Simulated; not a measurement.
**P₂ (singlet): trial inputs and their diagnosis**

2 inputs are run for P₂ (singlet) as typed; the log has to tell whether the result can be used and what must change.

Method: the settings change from run to run; program: unnamed code, Gaussian basis.

20 further runs of the same task are left out: 9 that didn't finish, 11 set aside as unsound or not needed. Runs told in other sessions of the task aren't counted.

### Step 1. The system

The geometry is a PBE0/def2-TZVP stationary point (not a proven minimum) of the parent state, kept for this charge and spin.

2 atoms, charge 0, spin multiplicity 1.

Atoms are counted from 1 here; the program's logs count them from 0.

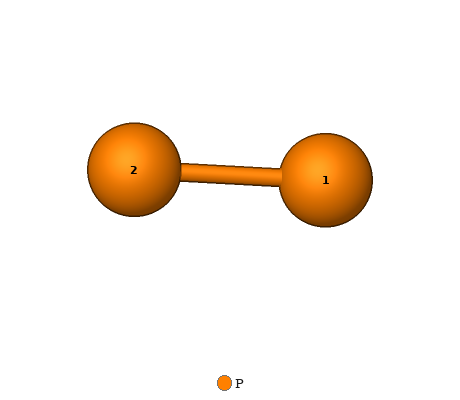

The geometry (phosphorus orange); atoms are numbered from 1 in the order of the file.

### Step 2. Attempt 1

File in.yaml:

```yaml
crystal:
  periodic: [false, false, false]
  atoms:
    - {symbol: P, position_ang: [0.000000, 0.000000, 0.000000]}
    - {symbol: P, position_ang: [0.000000, 0.000000, 2.055800]}
basis:
  gaussian: {orbitals: def2-SVP}
correlation: {active_space: {ras: {orbitals: [5, 0, 21], electrons: 7, max_holes: 2, max_particles: 2}, fixed_orbitals: true}}
scf: {lower_state_search: light}
```

Launch:

```sh
$ dft run in.yaml --threads 1 --pin off --events-out ev --progress --plain --max-ram 2393MiB
```

Standard output:

```text
Functional definition: HF
  name "HF"
  cite "Fock, Z. Phys. 61, 126 (1930) doi:10.1007/BF01340294"
  parent pbe
  exchange = exact_x
  correlation = 0
318 factors; integrals over basis functions are off by at most 1.6e-3 eV
mean field evaluation 1: about -18536.7523 eV, gradient 5.2e0 eV
mean field evaluation 2: about -18536.7571 eV, gradient 5.2e0 eV
mean field evaluation 4: about -18536.9278 eV, gradient 2.8e-1 eV
mean field evaluation 8: about -18536.9282 eV, gradient 2.7e-5 eV
mean field -18536.92816811 eV, -681.2195453967 hartree, gradient 2.8e-6 eV, S^2 0.000000; 0 other end points of the search recorded, 0 dependent functions left out
reference -18536.92816811 eV, -681.2195453967 hartree; 15, 15 occupied and 21, 21 virtual orbitals, 318 factors
Error: 7 electrons in 26 orbitals form no window around the highest filled level of the reference
```

It took 0.12 s on 1 thread of Arm Neoverse V1, shared host.

What is wrong: The run stopped with an error. The electron count of the restricted space is wrong. To mend it, count the correlated electrons again.

### Step 3. Attempt 2

File in.yaml:

```yaml
crystal:
  periodic: [false, false, false]
  atoms:
    - {symbol: P, position_ang: [0.000000, 0.000000, 0.000000]}
    - {symbol: P, position_ang: [0.000000, 0.000000, 1.087929]}
basis:
  gaussian: {orbitals: cc-pVTZ}
magnetization: {spin_polarized: false}
hamiltonian: {xc: {name: r2SCAN}}
correlation: {method: ccsd, electrons: valence}
scf: {omitted_lower_state_checks: [cluster_reference]}
```

The command is unchanged.

Standard output (excerpt; [...] marks lines left out):

```text
Functional definition: r2SCAN
  name "r2SCAN"
  cite "Furness, Kaplan, Ning, Perdew & Sun, J. Phys. Chem. Lett. 11, 8208 (2020) doi:10.1021/acs.jpclett.0c02405"
  cite "Furness, Kaplan, Ning, Perdew & Sun, J. Phys. Chem. Lett. 11, 9248 (2020) doi:10.1021/acs.jpclett.0c03077"
  parent r2scan
[...]
391 factors; integrals over basis functions are off by at most 8.3e-4 eV
[...]
mean field -18527.43197584 eV, -680.8705667678 hartree, gradient 1.3e-6 eV, S^2 0.000000; 0 other end points of the search recorded, 0 dependent functions left out
10 core orbitals not correlated: weight in the atoms' cores, before any rotation towards them, 0.999 or more for the frozen orbitals, at most 0.000 for the correlated occupied ones
reference -18495.53089766 eV, -679.6982237681 hartree; 5, 5 occupied and 53, 53 virtual orbitals, 391 factors
second order -6.61961088 eV of doubles, -0.10142724 eV of singles
cycle   1  -7.16450630 eV  change   -4.4e-1 eV  update   5.5e-2
[...]
cycle   8  -7.37452066 eV  change    5.2e-6 eV  update   8.8e-6
Total energy: -18502.90541833 eV, -679.9692324037 hartree
Checks for a lower state left out: cluster_reference
```

Wall time 2.9 s (1 thread of Arm Neoverse V1, shared host).

What is wrong: The run converged, which proves nothing about the input. The coordinates are scaled by the bohr-ångström factor. The shortest distance is 1.09 Å, against 2.06 Å in the geometry of step 1. Its energy belongs to another geometry. Fix: restore the coordinates in ångström.

### Step 4. How the runs ended

```csv
attempt,level,ended,cause,time
1,CISD/def2-SVP,stopped by an error,the electron count of the restricted space is wrong,0.12 s
2,CCSD/cc-pVTZ,converged,the coordinates are scaled by the bohr-ångström factor,2.9 s
```

1 stopped by an error, 1 converged. The input that converges on a wrong geometry or spin is the dangerous one: no error points at it, so geometry and ⟨S²⟩ have to be checked.
